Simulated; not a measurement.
# GaSiH₃ (triplet): one geometry, many settings

Aim: run GaSiH₃ (triplet) at one geometry under a spread of methods and options, and see what each costs and gives.

Computed with an electronic-structure code, Gaussian basis. Level: the settings change from run to run.

17 further runs of the same task are left out: 1 for a known fault of the program, 7 that didn't finish, 9 set aside as unsound or not needed.

## 1. The system

The geometry is a PBE0/def2-TZVP stationary point (not a proven minimum) of the parent state, kept for this charge and spin. No spin-orbit coupling is included. The filled d shell of Ga may be among the frozen orbitals whatever the setting's name suggests; the logs give the count.

5 atoms, charge 0, spin multiplicity 3.

Atoms are counted from 1 here; the program's logs count them from 0.

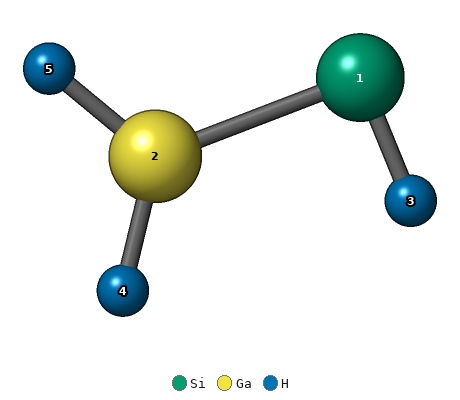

The structure; silicon teal, gallium yellow, hydrogen blue; atoms are numbered from 1 in the order of the file.

## 2. NEVPT2(4,5)/cc-pVDZ

The input, in.yaml:

```yaml
crystal:
  periodic: [false, false, false]
  atoms:
    - {symbol: Si, position_ang: [0.000000, -0.091539, 1.814482]}
    - {symbol: Ga, position_ang: [0.000000, 0.015718, -0.713702]}
    - {symbol: H, position_ang: [0.000000, 1.431644, 1.919982]}
    - {symbol: H, position_ang: [0.000000, 1.356491, -1.553803]}
    - {symbol: H, position_ang: [0.000000, -1.324715, -1.555955]}
basis:
  gaussian: {orbitals: cc-pVDZ}
magnetization: {spin_polarized: false, initial_magnetization: 2}
correlation: {method: sc_nevpt2, electrons: outside_noble_gas, active_space: {window: {electrons: 4, orbitals: 5}, states: [{multiplicity: 3, weights: [1, 0.5, 1]}], root: 1}}
accuracy: high
scf: {lower_state_search: off}
```

Run with:

```bash
> dft run in.yaml --threads 1 --pin off --events-out ev --progress --plain --max-ram 2393MiB
```

What it wrote:

```text
Functional definition: HF
  name "HF"
  cite "Fock, Z. Phys. 61, 126 (1930) doi:10.1007/BF01340294"
  parent pbe
  exchange = exact_x
  correlation = 0
these checks for a lower state are left out or cut short: stability, starts, cluster_reference, orbital_swaps, neighbouring_geometries, increment
1307 factors; integrals over basis functions are off by at most 4.5e-9 eV
mean field evaluation 1: about -60239.5971 eV, gradient 9.4e0 eV
mean field evaluation 2: about -60239.6056 eV, gradient 9.5e0 eV
mean field evaluation 4: about -60240.5322 eV, gradient 1.1e0 eV
mean field evaluation 8: about -60240.6328 eV, gradient 1.9e-1 eV
mean field evaluation 16: about -60240.6342 eV, gradient 2.4e-8 eV
mean field -60240.63422262 eV, -2213.8024751128 hartree, gradient 2.4e-8 eV, S^2 2.000000; 0 other end points of the search recorded, 0 dependent functions left out
reference -60240.63422262 eV, -2213.8024751128 hartree; 25, 23 occupied and 35, 37 virtual orbitals, 1307 factors
state -60241.00809366 eV, -2213.8162146202 hartree
state -60238.90344476 eV, -2213.7388701996 hartree
state -60237.71637343 eV, -2213.6952461329 hartree
state -60241.00809366 eV, -2213.8162146202 hartree; corrected -60244.43970618 eV, -2213.9423240541 hartree
state -60238.90344476 eV, -2213.7388701996 hartree; corrected -60242.41066575 eV, -2213.8677581937 hartree
state -60237.71637343 eV, -2213.6952461329 hartree; corrected -60241.24170932 eV, -2213.8247998372 hartree
Total energy: -60242.41066575 eV, -2213.8677581937 hartree
Checks for a lower state left out: stability, starts, cluster_reference, orbital_swaps, neighbouring_geometries, increment
```

Wall time 8.5 s (1 thread of AMD EPYC, shared host).

From the report: 48 determinants; active occupations (of the averaged states) 1.43, 1.31, 1.15, 0.08, 0.03.

## 3. CASSCF(4,5)/cc-pVDZ

The input, in.yaml:

```yaml
crystal:
  periodic: [false, false, false]
  atoms:
    - {symbol: Si, position_ang: [0.000000, -0.091539, 1.814482]}
    - {symbol: Ga, position_ang: [0.000000, 0.015718, -0.713702]}
    - {symbol: H, position_ang: [0.000000, 1.431644, 1.919982]}
    - {symbol: H, position_ang: [0.000000, 1.356491, -1.553803]}
    - {symbol: H, position_ang: [0.000000, -1.324715, -1.555955]}
basis:
  gaussian: {orbitals: cc-pVDZ, point_charges: [{charge: 0.50, position_ang: [4.238, 0.134, 0.646]}]}
magnetization: {spin_polarized: false, initial_magnetization: 2}
correlation: {active_space: {window: {electrons: 4, orbitals: 5}, states: [{multiplicity: 3, weights: [0.5, 0.5, 1]}], root: 2}}
output: {forces: true}
```

The command is unchanged.

What it wrote:

```text
Functional definition: HF
  name "HF"
  cite "Fock, Z. Phys. 61, 126 (1930) doi:10.1007/BF01340294"
  parent pbe
  exchange = exact_x
  correlation = 0
1189 factors; integrals over basis functions are off by at most 2.3e-7 eV
mean field evaluation 1: about -60239.5872 eV, gradient 9.4e0 eV
mean field evaluation 2: about -60239.5934 eV, gradient 9.4e0 eV
mean field evaluation 4: about -60240.5065 eV, gradient 1.1e0 eV
mean field evaluation 8: about -60240.6028 eV, gradient 2.0e-1 eV
mean field -60240.60481144 eV, -2213.8013942720 hartree, gradient 2.0e-6 eV, S^2 2.000000; 0 other end points of the search recorded, 0 dependent functions left out
reference -60240.60481144 eV, -2213.8013942720 hartree; 25, 23 occupied and 35, 37 virtual orbitals, 1189 factors
state -60240.93866173 eV, -2213.8136630439 hartree
state -60238.87418139 eV, -2213.7377947908 hartree
state -60237.84784216 eV, -2213.7000775195 hartree
the calculation of the forces begins
Total energy: -60237.84784216 eV, -2213.7000775195 hartree
Atom 0 at     0.000000    -0.091539     1.814482 Å, force     0.086107     0.398039    -0.391957 eV/Å
Atom 1 at     0.000000     0.015718    -0.713702 Å, force    -0.098482     0.129333    -0.966273 eV/Å
Atom 2 at     0.000000     1.431644     1.919982 Å, force     0.012021    -0.418374    -0.044827 eV/Å
Atom 3 at     0.000000     1.356491    -1.553803 Å, force     0.034537     0.102507     0.695498 eV/Å
Atom 4 at     0.000000    -1.324715    -1.555955 Å, force     0.046691    -0.207243     0.690795 eV/Å
Dipole moment:    -0.165434    -0.005102     0.216341 e Å
```

It took 12 s on 1 thread of AMD EPYC, shared host.

From the report: 100 determinants; active occupations (of the averaged states) 1.40, 1.29, 1.19, 0.09, 0.03.

## 4. BCCD(T) on UHF/cc-pVDZ

The input, in.yaml:

```yaml
crystal:
  periodic: [false, false, false]
  atoms:
    - {symbol: Si, position_ang: [0.000000, -0.091539, 1.814482]}
    - {symbol: Ga, position_ang: [0.000000, 0.015718, -0.713702]}
    - {symbol: H, position_ang: [0.000000, 1.431644, 1.919982]}
    - {symbol: H, position_ang: [0.000000, 1.356491, -1.553803]}
    - {symbol: H, position_ang: [0.000000, -1.324715, -1.555955]}
basis:
  gaussian: {orbitals: cc-pVDZ}
magnetization: {spin_polarized: true, initial_magnetization: 2}
correlation: {method: bccd_t, electrons: outside_noble_gas, diis_vectors: 12}
output: {forces: true}
```

Same command.

What it wrote:

```text
Functional definition: HF
  name "HF"
  cite "Fock, Z. Phys. 61, 126 (1930) doi:10.1007/BF01340294"
  parent pbe
  exchange = exact_x
  correlation = 0
636 factors; integrals over basis functions are off by at most 1.3e-3 eV
mean field evaluation 1: about -60239.6548 eV, gradient 7.7e0 eV
mean field evaluation 2: about -60239.6601 eV, gradient 7.7e0 eV
mean field evaluation 4: about -60240.6432 eV, gradient 1.1e0 eV
mean field evaluation 8: about -60240.7167 eV, gradient 2.9e-1 eV
mean field evaluation 16: about -60240.6370 eV, gradient 1.1e0 eV
mean field evaluation 32: about -60238.4826 eV, gradient 3.0e-2 eV
mean field evaluation 64: about -60237.3529 eV, gradient 7.1e-2 eV
mean field evaluation 96: about -60238.4755 eV, gradient 3.0e-2 eV
mean field -60240.72716370 eV, -2213.8058906346 hartree, gradient 2.5e-6 eV, S^2 2.017095; 2 other end points of the search recorded, 0 dependent functions left out
determinant -60240.72716370 eV, -2213.8058906346 hartree, with singles and doubles -60245.39061831 eV, -2213.9772694304 hartree
determinant -60238.48262834 eV, -2213.7234054813 hartree, with singles and doubles -60243.40590837 eV, -2213.9043326853 hartree
determinant -60237.35375378 eV, -2213.6819201067 hartree, with singles and doubles -60242.25923953 eV, -2213.8621933830 hartree
19 core orbitals not correlated: weight in the atoms' cores, before any rotation towards them, 0.999 or more for the frozen orbitals, at most 0.001 for the correlated occupied ones
reference -60240.72716370 eV, -2213.8058906346 hartree; 6, 4 occupied and 35, 37 virtual orbitals, 636 factors
second order -3.61346504 eV of doubles, -0.00000000 eV of singles
cycle   1  -4.66290133 eV  change    5.5e-4 eV  update   7.4e-3
cycle   2  -4.66038343 eV  change    2.5e-3 eV  update   4.1e-3
cycle   3  -4.66011840 eV  change    2.7e-4 eV  update   3.0e-3
cycle   4  -4.66143881 eV  change   -1.3e-3 eV  update   1.8e-3
cycle   5  -4.66139888 eV  change    4.0e-5 eV  update   6.8e-4
cycle   6  -4.66144770 eV  change   -4.9e-5 eV  update   2.9e-4
cycle   7  -4.66152915 eV  change   -8.1e-5 eV  update   1.3e-4
cycle   8  -4.66152778 eV  change    1.4e-6 eV  update   6.0e-5
cycle   9  -4.66151355 eV  change    1.4e-5 eV  update   2.5e-5
cycle  10  -4.66151022 eV  change    3.3e-6 eV  update   9.2e-6
cycle  11  -4.66151114 eV  change   -9.2e-7 eV  update   3.3e-6
cycle  12  -4.66151125 eV  change   -1.1e-7 eV  update   1.2e-6
cycle  13  -4.66151112 eV  change    1.4e-7 eV  update   4.8e-7
perturbative correction -0.13510532 eV, -0.0049650291 hartree
the calculation of the forces begins
Total energy: -60245.52378014 eV, -2213.9821630376 hartree
Atom 0 at     0.000000    -0.091539     1.814482 Å, force    -0.000000     0.725038    -1.266594 eV/Å
Atom 1 at     0.000000     0.015718    -0.713702 Å, force     0.000000    -0.762078     0.169607 eV/Å
Atom 2 at     0.000000     1.431644     1.919982 Å, force     0.000000    -0.082695     0.701768 eV/Å
Atom 3 at     0.000000     1.356491    -1.553803 Å, force    -0.000000     0.269712     0.341350 eV/Å
Atom 4 at     0.000000    -1.324715    -1.555955 Å, force     0.000000    -0.149976     0.053868 eV/Å
Dipole moment:     0.000000     0.002079     0.005449 e Å
```

It took 17 s on 1 thread of AMD EPYC, shared host.

From the report: ⟨S²⟩ of the determinant 2.017 (pure triplet: 2.00); correlation -4.7966 eV; largest double amplitude 0.05.

## 5. MP2 on UHF/STO-3G

Changes to in.yaml since step 4:

```diff
@@ -9,5 +9,4 @@
 basis:
-  gaussian: {orbitals: cc-pVDZ}
+  gaussian: {orbitals: STO-3G}
 magnetization: {spin_polarized: true, initial_magnetization: 2}
-correlation: {method: bccd_t, electrons: outside_noble_gas, diis_vectors: 12}
-output: {forces: true}
+correlation: {method: mp2, electrons: valence}
```

The command is unchanged.

What it wrote:

```text
Functional definition: HF
  name "HF"
  cite "Fock, Z. Phys. 61, 126 (1930) doi:10.1007/BF01340294"
  parent pbe
  exchange = exact_x
  correlation = 0
308 factors; integrals over basis functions are off by at most 8.1e-5 eV
mean field evaluation 1: about -59539.3062 eV, gradient 8.2e0 eV
mean field evaluation 2: about -59539.3183 eV, gradient 8.2e0 eV
mean field evaluation 4: about -59540.6176 eV, gradient 2.3e0 eV
mean field evaluation 8: about -59540.7141 eV, gradient 1.1e0 eV
mean field evaluation 16: about -59546.0350 eV, gradient 1.2e0 eV
mean field evaluation 32: about -59546.0305 eV, gradient 2.8e-1 eV
mean field evaluation 64: about -59546.0741 eV, gradient 7.1e-3 eV
mean field evaluation 96: about -59533.7692 eV, gradient 1.2e1 eV
mean field evaluation 128: about -59546.0739 eV, gradient 1.4e-2 eV
mean field evaluation 160: about -59544.0194 eV, gradient 8.1e0 eV
mean field evaluation 192: about -59540.6978 eV, gradient 2.1e0 eV
mean field evaluation 224: about -59544.2492 eV, gradient 1.8e0 eV
mean field evaluation 256: about -59544.7492 eV, gradient 2.0e-1 eV
mean field -59546.07426330 eV, -2188.2778673977 hartree, gradient 8.3e-7 eV, S^2 2.034051; 18 other end points of the search recorded, 0 dependent functions left out
14 core orbitals not correlated: weight in the atoms' cores, before any rotation towards them, 0.999 or more for the frozen orbitals, at most 0.001 for the correlated occupied ones
reference -59546.07426330 eV, -2188.2778673977 hartree; 11, 9 occupied and 5, 7 virtual orbitals, 308 factors
second order -1.53413643 eV of doubles, -0.00000000 eV of singles
Total energy: -59547.60839973 eV, -2188.3342458714 hartree
```

Wall time 16 s (1 thread of AMD EPYC, shared host).

From the report: ⟨S²⟩ of the determinant 2.034 (pure triplet: 2.00).

## 6. NEVPT2(2,3)/cc-pVDZ

Changes to in.yaml since step 5:

```diff
@@ -9,4 +9,5 @@
 basis:
-  gaussian: {orbitals: STO-3G}
-magnetization: {spin_polarized: true, initial_magnetization: 2}
-correlation: {method: mp2, electrons: valence}
+  gaussian: {orbitals: cc-pVDZ}
+magnetization: {spin_polarized: false, initial_magnetization: 2}
+correlation: {method: sc_nevpt2, electrons: outside_noble_gas, active_space: {window: {electrons: 2, orbitals: 3}}}
+accuracy: high
```

Launched as before.

What it wrote:

```text
Functional definition: HF
  name "HF"
  cite "Fock, Z. Phys. 61, 126 (1930) doi:10.1007/BF01340294"
  parent pbe
  exchange = exact_x
  correlation = 0
1307 factors; integrals over basis functions are off by at most 4.5e-9 eV
mean field evaluation 1: about -60239.5971 eV, gradient 9.4e0 eV
mean field evaluation 2: about -60239.6056 eV, gradient 9.5e0 eV
mean field evaluation 4: about -60240.5322 eV, gradient 1.1e0 eV
mean field evaluation 8: about -60240.6328 eV, gradient 1.9e-1 eV
mean field evaluation 16: about -60240.6342 eV, gradient 2.4e-8 eV
mean field -60240.63422262 eV, -2213.8024751128 hartree, gradient 2.4e-8 eV, S^2 2.000000; 0 other end points of the search recorded, 0 dependent functions left out
reference -60240.63422262 eV, -2213.8024751128 hartree; 25, 23 occupied and 35, 37 virtual orbitals, 1307 factors
state -60240.63422262 eV, -2213.8024751128 hartree
state -60240.63422262 eV, -2213.8024751128 hartree; corrected -60244.34206127 eV, -2213.9387356699 hartree
WARN: 1 active orbitals are nearly empty or full. The corrections depend on them more than the energy does, and are more stable in an active space without them
Total energy: -60244.34206127 eV, -2213.9387356699 hartree
```

It took 15 s on 1 thread of AMD EPYC, shared host.

From the report: 4 determinants; active occupations 1.00, 1.00, 0.00. The report marks this result as in doubt.

## 7. The runs in one table

Where basis and cores are those of an earlier UCCSDT(Q)/cc-pVDZ run (-60245.5674 eV), and the state is the same kind, the miss against it is given. † marks a result that the program doubts.

```csv
level,correlated,functions,energy (eV),from UCCSDT(Q) (meV),time
"NEVPT2(4,5)/cc-pVDZ (excited root 1 of an average)",outside noble gas,60,-60242.4107,,8.5 s
"CASSCF(4,5)/cc-pVDZ (excited root 2 of an average, beside a point charge)",,60,-60237.8478,,12 s
BCCD(T) on UHF/cc-pVDZ,outside noble gas,60,-60245.5238,43.6,17 s
MP2 on UHF/STO-3G,valence,30,-59547.6084,,16 s
"NEVPT2(2,3)/cc-pVDZ †",outside noble gas,60,-60244.3421,1225.4,15 s
```

## 8. Outcome

| quantity | value |
| --- | --- |
| runs | 5 |
| quickest | NEVPT2(4,5)/cc-pVDZ (excited root 1 of an average), 8.5 s |
| slowest | BCCD(T) on UHF/cc-pVDZ, 17 s |

Total energies in different bases, with other cores or another treatment of relativity can't be set against each other. The times lie within a factor of two. Among the correlated runs with a miss given, it spans +44 to +1225 meV.
